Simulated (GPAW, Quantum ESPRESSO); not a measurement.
# Cl K ELNES/XANES of NaCl (Fm-3m) from DFT

Do two independent programs agree on the Cl K edge of NaCl (Fm-3m)? The same cell and functional are run with XSpectra and with GPAW.

Method: core-hole supercells, plane-wave PAW PBE (first program; GPAW 26.7.0 follows as the second), in Quantum ESPRESSO 7.5.

An experiment to compare with: “Solubility, speciation and local environment of chlorine in zirconolite glass–ceramics for the immobilisation of plutonium residues” (2020, pmc:9056643). The solubility and local environment of chlorine in hot isostatically pressed zirconolite-aluminosilicate glass-ceramics for waste immobilisation were determined. Diffraction, electron microscopy with X-ray microanalysis and Cl K-edge XANES compared with reference chlorides and minerals were used. It reports Cl K-edge features by Cl K-edge XANES on reference compound powder dispersed in a polyethylene glycol pellet; the values are set beside the results at the end.

Most raw output is cut from this account.

The database entry behind the starting cell differs from later determinations by our own check (an axis about 0.4 % short against later determinations), so it need not match the best structure at ambient conditions.

**1. Starting point**

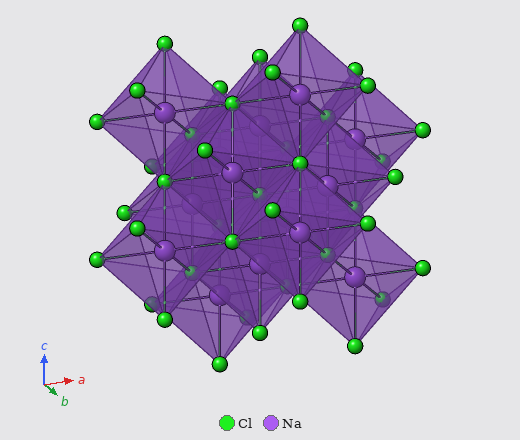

The cell as given, from a free direction (chlorine green, sodium purple). This picture shows the conventional cell, with its axes. Some periodic images of atoms are drawn too.

**2. Ground state of the crystal (Quantum ESPRESSO)**

A plain self-consistent run shows whether there is a gap, which decides the set-up of the core-hole run.

The PAW data sets are made with ld1.x, with reconstruction data.

Contents of scf.in:

```
&control
   calculation='scf', prefix='x', pseudo_dir='../pp', outdir='tmp', tprnfor=.true.
/
&system
   ibrav=0, nat=2, ntyp=2, nbnd=12
   ecutwfc=62, ecutrho=360
   occupations='smearing', smearing='mv', degauss=0.015
/
&electrons
   conv_thr=2.0e-08, electron_maxstep=120
   mixing_beta=0.5
/
ATOMIC_SPECIES
Cl3 1.0 Cl.pbe-nl-kjpaw.UPF
Na 1.0 Na.pbe-spnl-kjpaw.UPF
CELL_PARAMETERS angstrom
  0.00000000 2.81000000 2.81000000
  2.81000000 0.00000000 2.81000000
  2.81000000 2.81000000 0.00000000
ATOMIC_POSITIONS crystal
Cl3  0.50000000 0.50000000 0.50000000
Na   0.00000000 0.00000000 0.00000000
K_POINTS automatic
8 8 8 0 0 0
```

Launch:

```bash
$ OMP_NUM_THREADS=1 mpirun --oversubscribe --bind-to none -np 4 pw.x -nk 4 -in scf.in > scf.out
```

Wall time 26 s (4 MPI ranks of Intel Xeon at 2.50GHz (Skylake/Cascade Lake), shared host); peak memory 0.07 GiB.

Absorbing atoms carry a label of their own (element plus a letter or digit), as the spectrum program needs them as separate species.

The mesh shows a gap of 5.15 eV, so the hole is first treated in a charged cell, without the excited electron.

**3. Spectrum without a core hole, Cl atom 1 (Quantum ESPRESSO)**

This cheap baseline ignores the attraction of the hole: it shows the absorber's empty states as they are in the ground state.

The absorber has 6 Na at 2.81 Å (octahedral, site symmetry m-3m).

Contents of xspectra.in:

```
&input_xspectra
   calculation='xanes_dipole', edge='K'
   prefix='x', outdir='tmp', xiabs=1, xe0=3.6153
   xonly_plot=.false., x_save_file='xanes.sav'
   xniter=3000, xcheck_conv=20, xerror=0.005
   xcoordcrys=.false., xepsilon(1)=1, xepsilon(2)=0, xepsilon(3)=0
/
&plot
   xnepoint=413, xemin=-10, xemax=45, terminator=.true., cut_occ_states=.true.
   xgamma=0.4
/
&pseudos
   filecore='../Cl.wfc'
/
&cut_occ
   cut_desmooth=0.1, cut_stepl=0.05, cut_stepu=0.05, cut_ierror=1e-5
/
7 7 7 0 0 0
```

Launch:

```bash
$ OMP_NUM_THREADS=1 mpirun --oversubscribe --bind-to none -np 4 xspectra.x -nk 4 -in xspectra.in > xspectra.out
```

Wall time 1.7 min (4 MPI ranks); peak memory 0.08 GiB; 4.5 min of CPU time.

The Cl K spectrum, Cl atom 1, no core hole (energy from the lowest empty level; intensity scaled to a mean of 1 over the first 20 eV; the points at xe0, where the cut of filled states can leave a spike, are interpolated):

| E (eV) | intensity |
| --- | --- |
| -2.0 | 0.04 |
| -0.5 | 0.07 |
| 1.0 | 0.21 |
| 2.5 | 0.77 |
| 4.0 | 1.39 |
| 5.5 | 1.77 |
| 7.0 | 0.76 |
| 8.5 | 0.79 |
| 10.0 | 0.79 |
| 11.5 | 0.89 |
| 13.0 | 1.54 |
| 14.5 | 1.40 |
| 16.0 | 1.25 |
| 17.5 | 0.80 |
| 19.0 | 0.76 |
| 20.5 | 0.66 |
| 22.0 | 0.82 |
| 23.5 | 0.74 |
| 25.0 | 0.90 |
| 26.5 | 0.85 |
| 28.0 | 1.18 |
| 29.5 | 1.04 |
| 31.0 | 0.93 |

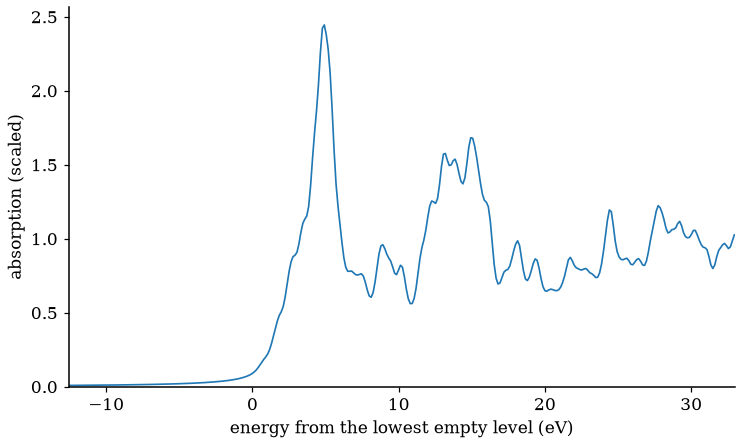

The Cl K edge, Cl atom 1, no core hole: main maxima at 4.9, 13.2 and 14.9 eV.

Main maxima below 24 eV (height): 4.9 eV (2.44), 8.9 eV (0.96), 13.2 eV (1.58), 13.9 eV (1.54), 14.9 eV (1.68) and 18.1 eV (0.99). A K edge sees empty p states on the absorber.

**4. Another broadening**

The final state's lifetime shortens with energy, so measured features broaden above the edge; the saved Lanczos coefficients are redrawn with a width that grows.

Contents of xspectra_plot.in:

```
&input_xspectra
   calculation='xanes_dipole', edge='K'
   prefix='x', outdir='tmp', xiabs=1, xe0=3.6153
   xonly_plot=.true., x_save_file='xanes.sav'
   xniter=3000, xcheck_conv=20, xerror=0.005
   xcoordcrys=.false., xepsilon(1)=1, xepsilon(2)=0, xepsilon(3)=0
/
&plot
   xnepoint=413, xemin=-10, xemax=45, terminator=.true., cut_occ_states=.true.
   gamma_mode='variable', gamma_energy(1)=4, gamma_energy(2)=25, gamma_value(1)=0.32, gamma_value(2)=2.5
/
&pseudos
   filecore='../Cl.wfc'
/
&cut_occ
   cut_desmooth=0.1, cut_stepl=0.05, cut_stepu=0.05, cut_ierror=1e-5
/
7 7 7 0 0 0
```

Launch:

```bash
$ OMP_NUM_THREADS=1 xspectra.x -in xspectra_plot.in > xspectra_plot.out
```

The job ended after 12 s (1 MPI rank; peak memory 0.05 GiB).

With a Lorentzian half width 0.32 eV up to 4 eV, rising linearly to 2.5 eV at 25 eV (counted from xe0, 2.6 eV below the zero used here), the maxima are 4.9 eV (2.03) and 14.0 eV (1.28).

**5. Supercell without a hole, the energy reference (Quantum ESPRESSO)**

The photon energy needs a difference of total energies, so the cell and mesh of the coming hole run are first run without a hole.

Contents of scf.in:

```
&control
   calculation='scf', prefix='x', pseudo_dir='../pp', outdir='tmp', tprnfor=.true.
/
&system
   ibrav=0, nat=8, ntyp=2, nbnd=36
   ecutwfc=62, ecutrho=360
   occupations='fixed'
/
&electrons
   conv_thr=8.0e-08, electron_maxstep=120
   mixing_beta=0.5
/
ATOMIC_SPECIES
Cl 1.0 Cl.pbe-nl-kjpaw.UPF
Na 1.0 Na.pbe-spnl-kjpaw.UPF
CELL_PARAMETERS angstrom
  0.00000000 -5.62000000 0.00000000
  -5.62000000 0.00000000 0.00000000
  0.00000000 0.00000000 -5.62000000
ATOMIC_POSITIONS crystal
Cl   0.50000000 0.50000000 0.50000000
Cl   0.00000000 0.50000000 0.00000000
Cl   0.50000000 0.00000000 0.00000000
Cl   0.00000000 0.00000000 0.50000000
Na   0.00000000 0.00000000 0.00000000
Na   0.50000000 0.00000000 0.50000000
Na   0.00000000 0.50000000 0.50000000
Na   0.50000000 0.50000000 0.00000000
K_POINTS automatic
3 3 3 0 0 0
```

Launch:

```bash
$ OMP_NUM_THREADS=1 mpirun --oversubscribe --bind-to none -np 4 pw.x -nk 4 -in scf.in > scf.out
```

Wall time 49 s (4 MPI ranks); peak memory 0.17 GiB; 2.1 min of CPU time.

Reference energy: -67926.909 eV with the cores included.

**6. The atom with a core hole (Quantum ESPRESSO)**

The final state has one core electron fewer, so a PAW data set is made for an atom with that hole.

Contents of Cl.pbe-nl-kjpaw-1sch.ld1.in:

```
&input
   title='Cl', zed=17., rel=1, iswitch=3, dft='PBE',
   config='1s1 2s2 2p6 3s2 3p6 3d-1'
/
&inputp
   file_pseudopw='Cl.pbe-nl-kjpaw-1sch.UPF', author='',
   lpaw=.true.,
   pseudotype=3,
   lloc=2,
   which_augfun='PSQ',
   rmatch_augfun_nc=.true.,
   nlcc=.true.,
   new_core_ps=.true.,
   rcore=1.3,
   tm=.true.,
   zval=8,
   lgipaw_reconstruction=.true., use_paw_as_gipaw=.true.
/
5
3S  1  0  2.00  0.00  1.20  1.30  0.0
3S  1  0  0.00  6.20  1.20  1.30  0.0
3P  2  1  6.00  0.00  1.30  1.60  0.0
3P  2  1  0.00  3.20  1.30  1.60  0.0
3D  3  2  0.00  1.50  1.10  1.10  0.0
```

Launch:

```bash
$ ld1.x < Cl.pbe-nl-kjpaw-1sch.ld1.in > Cl.pbe-nl-kjpaw-1sch.ld1.out
```

Run time: 1.5 s. Hardware: 1 MPI rank; peak memory 0.13 GiB.

Removing the core electron and adding it to the valence shell costs the free atom 2830.3 eV.

**7. Supercell with FCH, Cl atom 1 (Quantum ESPRESSO)**

The holes are 5.6 Å apart. The excited electron is left out and a uniform background balances the charge.

scf.in, as its differences from that of step 5:

```diff
@@ -4,5 +4,6 @@
 &system
-   ibrav=0, nat=8, ntyp=2, nbnd=36
+   ibrav=0, nat=8, ntyp=3, nbnd=36
    ecutwfc=62, ecutrho=360
    occupations='fixed'
+   tot_charge=1
 /
@@ -13,2 +14,3 @@
 ATOMIC_SPECIES
+Cl0 1.0 Cl.pbe-nl-kjpaw-1sch.UPF
 Cl 1.0 Cl.pbe-nl-kjpaw.UPF
@@ -20,3 +22,3 @@
 ATOMIC_POSITIONS crystal
-Cl   0.50000000 0.50000000 0.50000000
+Cl0  0.50000000 0.50000000 0.50000000
 Cl   0.00000000 0.50000000 0.00000000
```

Launch:

```bash
$ OMP_NUM_THREADS=1 mpirun --oversubscribe --bind-to none -np 4 pw.x -nk 4 -in scf.in > scf.out
```

Wall time 44 s (4 MPI ranks); peak memory 0.17 GiB.

Energy with the hole: -65095.629 eV, cores included.

**8. Spectrum with FCH, Cl atom 1 (Quantum ESPRESSO)**

The Lanczos recursion gives the spectrum without computing empty bands; each polarisation needs a run of its own on the full k mesh. xe0 is set between filled and empty states, and states below it are cut. The file of filecore holds the core orbital, taken from the hole-free data set.

xspectra.in, as its differences from that of step 3:

```diff
@@ -2,3 +2,3 @@
    calculation='xanes_dipole', edge='K'
-   prefix='x', outdir='tmp', xiabs=1, xe0=3.6153
+   prefix='x', outdir='tmp', xiabs=1, xe0=3.7486
    xonly_plot=.false., x_save_file='xanes.sav'
@@ -17,2 +17,2 @@
 /
-7 7 7 0 0 0
+4 4 4 0 0 0
```

Launch:

```bash
$ OMP_NUM_THREADS=1 mpirun --oversubscribe --bind-to none -np 4 xspectra.x -nk 4 -in xspectra.in > xspectra.out
```

Run time: 3.9 min. Hardware: 4 MPI ranks; peak memory 0.14 GiB.

The Cl K spectrum, Cl atom 1, full core hole (charged cell) (energy from the lowest empty level; intensity scaled to a mean of 1 over the first 20 eV; the points at xe0, where the cut of filled states can leave a spike, are interpolated):

| E (eV) | intensity |
| --- | --- |
| -2.0 | 0.04 |
| -0.5 | 0.07 |
| 1.0 | 0.24 |
| 2.5 | 0.99 |
| 4.0 | 1.74 |
| 5.5 | 1.65 |
| 7.0 | 0.51 |
| 8.5 | 0.61 |
| 10.0 | 0.75 |
| 11.5 | 1.03 |
| 13.0 | 1.49 |
| 14.5 | 1.53 |
| 16.0 | 1.01 |
| 17.5 | 0.73 |
| 19.0 | 0.76 |
| 20.5 | 0.69 |
| 22.0 | 0.79 |
| 23.5 | 1.43 |
| 25.0 | 1.11 |
| 26.5 | 1.17 |
| 28.0 | 1.26 |
| 29.5 | 1.11 |
| 31.0 | 0.98 |

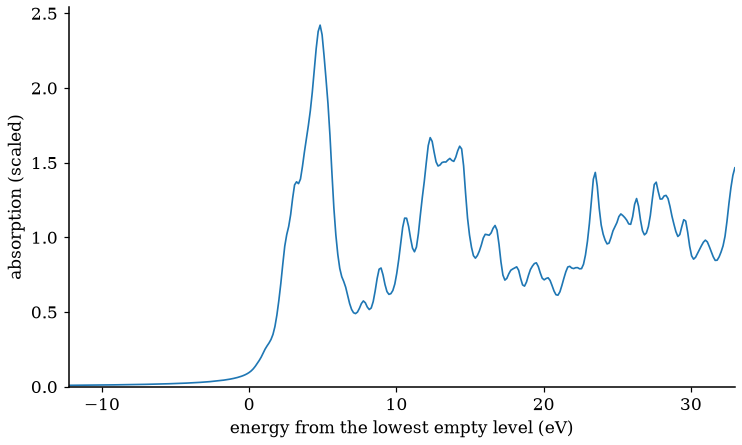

The Cl K edge, Cl atom 1, full core hole (charged cell): main maxima at 4.8, 12.3 and 14.3 eV.

Main maxima below 24 eV (height): 4.8 eV (2.42), 10.6 eV (1.13), 12.3 eV (1.67), 14.3 eV (1.61), 16.7 eV (1.08) and 23.5 eV (1.43). 

The hole costs E(hole) − E(ground) = 2831.28 eV, and the lowest empty level of the hole cell lies at 6.02 eV, which puts the zero at 2837.30 eV. One term is added: -17.92 eV, since the hole is spin-paired here and a spin-polarised one costs that much less in the free atom (computed apart). The photon energy is then 2819.38 eV. The functional and the charged cell's background leave an error of a few eV in such absolute values.

**9. Another broadening**

xspectra_plot.in, as its differences from that of step 4:

```diff
@@ -2,3 +2,3 @@
    calculation='xanes_dipole', edge='K'
-   prefix='x', outdir='tmp', xiabs=1, xe0=3.6153
+   prefix='x', outdir='tmp', xiabs=1, xe0=3.7486
    xonly_plot=.true., x_save_file='xanes.sav'
@@ -17,2 +17,2 @@
 /
-7 7 7 0 0 0
+4 4 4 0 0 0
```

Launch:

```bash
$ OMP_NUM_THREADS=1 xspectra.x -in xspectra_plot.in > xspectra_plot.out
```

The job ended after 4.4 s (1 MPI rank; peak memory 0.04 GiB).

With a Lorentzian half width 0.32 eV up to 4 eV, rising linearly to 2.5 eV at 25 eV (counted from xe0, 2.3 eV below the zero used here), the maxima are 4.7 eV (2.08) and 13.0 eV (1.29).

**10. Supercell with XCH, Cl atom 1 (Quantum ESPRESSO)**

The holes are 5.6 Å apart. The excited electron is kept in the cell, where it fills the lowest empty states and screens the hole.

Changed against the first core-hole run: core hole to XCH.

scf.in, as its differences from that of step 7:

```diff
@@ -4,6 +4,5 @@
 &system
-   ibrav=0, nat=8, ntyp=3, nbnd=36
+   ibrav=0, nat=8, ntyp=3, nbnd=40
    ecutwfc=62, ecutrho=360
-   occupations='fixed'
-   tot_charge=1
+   occupations='smearing', smearing='gaussian', degauss=0.003
 /
```

Launch:

```bash
$ OMP_NUM_THREADS=1 mpirun --oversubscribe --bind-to none -np 4 pw.x -nk 4 -in scf.in > scf.out
```

Wall time 51 s (4 MPI ranks); peak memory 0.18 GiB; 2.2 min of CPU time.

Energy with the hole: -65088.501 eV, cores included.

**11. Excitation energy, Cl atom 1 (Quantum ESPRESSO)**

With the excited electron kept in the cell the system stays neutral, and the energy difference is an excitation energy by itself. In a small cell that electron takes up a good share of the lowest empty band, or all of one, which shifts the value from the true onset.

The total-energy difference is 2838.41 eV. With the free-atom term of -17.92 eV for this edge, the photon energy is 2820.49 eV.

**12. The field without a hole (GPAW)**

The second program starts from its own ground state, on the same cell and functional.

Contents of scf.py:

```python
import numpy as np
from ase import Atoms
from ase.parallel import parprint, paropen
from gpaw import GPAW, PW, FermiDirac, Mixer, MixerDif, setup_paths
from gpaw.test import gen
setup_paths.insert(0, '.')
gen('Cl', name='nch1s', xcname='PBE', corehole=(1, 0, 0), write_xml=True)
from gpaw.mpi import world
world.barrier()

atoms = Atoms('ClNa',
    cell=[[0, 2.81, 2.81],
     [2.81, 0, 2.81],
     [2.81, 2.81, 0]],
    scaled_positions=[[0.5, 0.5, 0.5],
     [0, 0, 0]],
    pbc=True)
atoms.calc = calc = GPAW(legacy_gpaw=True, mode=PW(500, force_complex_dtype=True), xc='PBE', setups={0: 'nch1s'},
    kpts={'size': (8, 8, 8), 'gamma': True}, occupations=FermiDirac(0.05),
    charge=0, mixer=Mixer(0.1, 5, 50), maxiter=150,
    convergence={'density': 0.0001, 'eigenstates': 1e-6}, txt='scf.txt')
energy = atoms.get_potential_energy() + calc.get_reference_energy()
ef = calc.get_fermi_level()
out = dict(energy=energy, fermi=ef, forces=atoms.get_forces().tolist())
parprint(f'all-electron energy {energy:.4f} eV, Fermi level {ef:.4f} eV')
ev = np.array([[calc.get_eigenvalues(k, s) for k in range(len(calc.get_ibz_k_points()))] for s in range(calc.get_number_of_spins())])
out['homo'], out['lumo'], out['counts'] = ev[ev < ef].max(), ev[ev > ef].min(), sorted(set((ev < ef).sum((0, 2)).tolist()))
out['filled'] = (ev[:, 0] < ef).sum(1).tolist()
import json
with paropen('out.json', 'w') as f:
    json.dump(out, f)
```

Launch:

```bash
$ OMP_NUM_THREADS=1 mpirun -n 4 gpaw python scf.py
```

The mesh shows a gap of 5.16 eV, so the hole is first treated in a charged cell, without the excited electron.

**13. Spectrum without a core hole, Cl atom 1 (GPAW)**

Without a hole the spectrum is the empty density of states of the right symmetry on the absorber, weighted by matrix elements. It needs only the small cell and serves as the baseline. The data set with a hole of occupation 0 only carries the core orbital.

Contents of xas.py:

```python
import numpy as np
from ase import Atoms
from ase.parallel import parprint, paropen
from gpaw import GPAW, PW, FermiDirac, Mixer, MixerDif, setup_paths
from gpaw.test import gen
setup_paths.insert(0, '.')
gen('Cl', name='nch1s', xcname='PBE', corehole=(1, 0, 0), write_xml=True)
from gpaw.mpi import world
world.barrier()

atoms = Atoms('ClNa',
    cell=[[0, 2.81, 2.81],
     [2.81, 0, 2.81],
     [2.81, 2.81, 0]],
    scaled_positions=[[0.5, 0.5, 0.5],
     [0, 0, 0]],
    pbc=True)
atoms.calc = calc = GPAW(legacy_gpaw=True, mode=PW(500, force_complex_dtype=True), xc='PBE', setups={0: 'nch1s'},
    kpts={'size': (8, 8, 8), 'gamma': True}, occupations=FermiDirac(0.02),
    charge=0, mixer=Mixer(0.1, 5, 50), maxiter=150,
    convergence={'density': 0.0001, 'eigenstates': 1e-6}, txt='scf.txt')
energy = atoms.get_potential_energy() + calc.get_reference_energy()
ef = calc.get_fermi_level()
out = dict(energy=energy, fermi=ef, forces=atoms.get_forces().tolist())
parprint(f'all-electron energy {energy:.4f} eV, Fermi level {ef:.4f} eV')
ev = np.array([[calc.get_eigenvalues(k, s) for k in range(len(calc.get_ibz_k_points()))] for s in range(calc.get_number_of_spins())])
out['homo'], out['lumo'], out['counts'] = ev[ev < ef].max(), ev[ev > ef].min(), sorted(set((ev < ef).sum((0, 2)).tolist()))
out['filled'] = (ev[:, 0] < ef).sum(1).tolist()

from ase.units import Ha
from gpaw.xas import dipole_matrix_elements
nb = int(calc.get_number_of_electrons() / 2) + 30
top = nb
nscf = calc.fixed_density(kpts={'size': (7, 7, 7), 'gamma': True},
    convergence={'eigenstates': 1.0}, txt='nscf.txt')
nscf.diagonalize_full_hamiltonian(nbands=nb)
cell = atoms.cell.array
ops = [cell.T @ U.T @ np.linalg.inv(cell.T) for U in nscf.wfs.kd.symmetry.op_scc]
filled = [7]  # bands filled in the ground state, by spin
E = np.arange(-25, 34, 0.1)
fwhm = np.interp(E, [4, 25], [0.9, 3.5])
Y, X, zero, highest = 0, 0, 1e9, 1e9
for spin in range(nscf.get_number_of_spins()):
    wfs = nscf.wfs
    mine = wfs.bd.get_slice()  # this rank's bands
    A = dipole_matrix_elements(wfs.setups[0])
    eps = np.zeros((wfs.kd.nibzkpts, nb))
    d = np.zeros((3, A.shape[1], wfs.kd.nibzkpts, nb), complex)
    for kpt in wfs.kpt_u:
        if kpt.s == spin and 0 in kpt.P_ani:
            eps[kpt.k, mine] = kpt.eps_n * Ha
            d[:, :, kpt.k, mine] = (kpt.weight * wfs.nspins / 2) ** 0.5 * np.inner(A, kpt.P_ani[0])
    world.sum(eps)
    world.sum(d)
    T = np.einsum('amkn,bmkn->abkn', d, d.conj()).real
    T = sum(np.einsum('ai,ijkn,bj->abkn', R, T, R) for R in ops) / len(ops)
    empty = np.ones_like(eps, bool) & (np.arange(nb) >= filled[spin])
    zero, highest = min(zero, eps[empty].min()), min(highest, eps[:, top - 1].min())
    lines = [(eps, T, empty)] if spin == 0 else lines + [(eps, T, empty)]
for eps, T, empty in lines:
    f = np.einsum('aakn->akn', T).reshape(3, -1)
    x = eps.ravel() - zero
    w = np.interp(x, E, fwhm) / 2.35482
    g = np.exp(-0.5 * ((E[:, None] - x) / w) ** 2) / (w * (2 * np.pi) ** 0.5)
    Y = Y + (f * empty.ravel()) @ g.T
    X = X + (f * ~empty.ravel()) @ g.T
out.update(E=E.round(2).tolist(), xas=Y.tolist(), xes=X.tolist(), zero=zero, valid=highest - zero, nk=len(eps), nb=nb)
for i in range(0, len(E), 10):
    parprint(f'{E[i]:7.2f}', *(f'{v:10.3e}' for v in Y[:, i]))
import json
with paropen('out.json', 'w') as f:
    json.dump(out, f)
```

Launch:

```bash
$ OMP_NUM_THREADS=1 mpirun -n 4 gpaw python xas.py
```

The Cl K spectrum, Cl atom 1, no core hole (energy from the lowest empty level; intensity scaled to a mean of 1 over the first 20 eV):

| E (eV) | intensity |
| --- | --- |
| -2.0 | 0.00 |
| -0.5 | 0.00 |
| 1.0 | 0.12 |
| 2.5 | 0.77 |
| 4.0 | 1.53 |
| 5.5 | 1.95 |
| 7.0 | 0.63 |
| 8.5 | 0.73 |
| 10.0 | 0.71 |
| 11.5 | 0.88 |
| 13.0 | 1.48 |
| 14.5 | 1.54 |
| 16.0 | 1.14 |
| 17.5 | 0.80 |
| 19.0 | 0.73 |
| 20.5 | 0.66 |
| 22.0 | 0.73 |
| 23.5 | 0.81 |
| 25.0 | 0.86 |
| 26.5 | 0.90 |
| 28.0 | 0.97 |
| 29.5 | 0.97 |
| 31.0 | 0.90 |

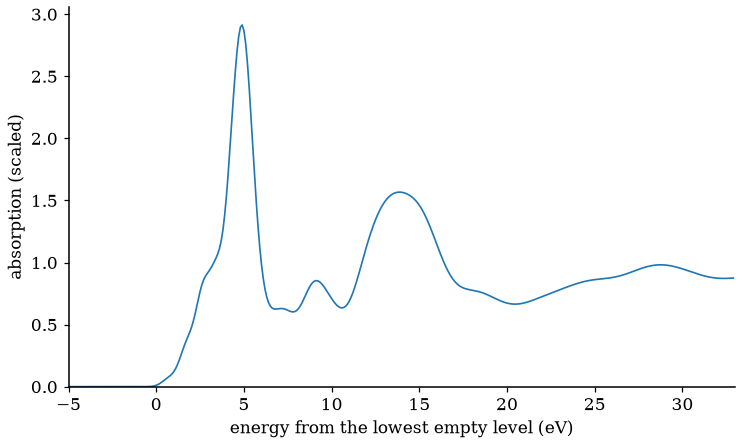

The Cl K edge, Cl atom 1, no core hole: main maxima at 4.9, 9.1 and 13.9 eV.

Main maxima below 24 eV (height): 4.9 eV (2.91), 9.1 eV (0.85) and 13.9 eV (1.57). 

The same matrix elements for filled bands give the Cl K emission of Cl atom 1 (ground-state approximation; energy from the lowest empty level, largest value 1):

| E (eV) | emission |
| --- | --- |
| -24.0 | 0.00 |
| -22.5 | 0.00 |
| -21.0 | 0.00 |
| -19.5 | 0.00 |
| -18.0 | 0.00 |
| -16.5 | 0.00 |
| -15.0 | 0.00 |
| -13.5 | 0.00 |
| -12.0 | 0.00 |
| -10.5 | 0.00 |
| -9.0 | 0.00 |
| -7.5 | 0.06 |
| -6.0 | 0.83 |
| -4.5 | 0.04 |
| -3.0 | 0.00 |
| -1.5 | 0.00 |
| 0.0 | 0.00 |
| 1.5 | 0.00 |
| 3.0 | 0.00 |

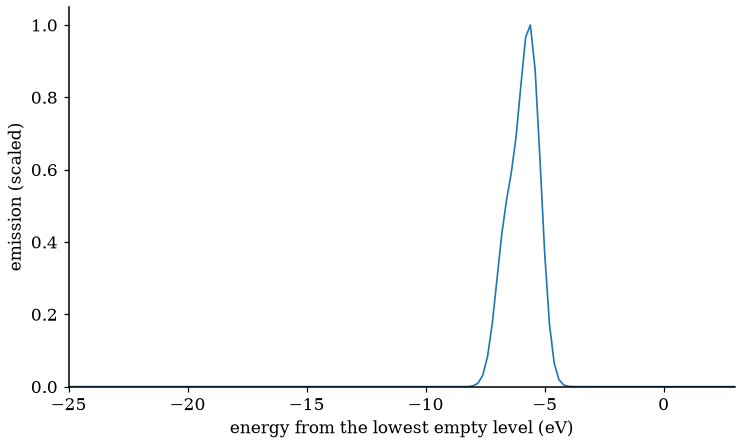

X-ray emission from the filled bands.

Emission maxima: -5.6 eV (1.00).

[end of part 1 of 2]

[Logs are printed without paths, hosts, clocks, repeated set-up lines and the standing remarks that a program may print on its own settings, such as how far it seeks lower states.]

[Hosts, paths, dates, database ids (printed as entryN), source tags and the programs' standing remarks are cut or masked in the printed files.]

[Lists of maxima count a maximum above −3 eV only where it reaches 4 % of the highest in the window and stands out from its surroundings by 2 % of it (1.5 % where it reaches 55 %); shoulders and weaker maxima are passed over, and of the rest the first, up to two pre-edge ones and the few strongest are named.]
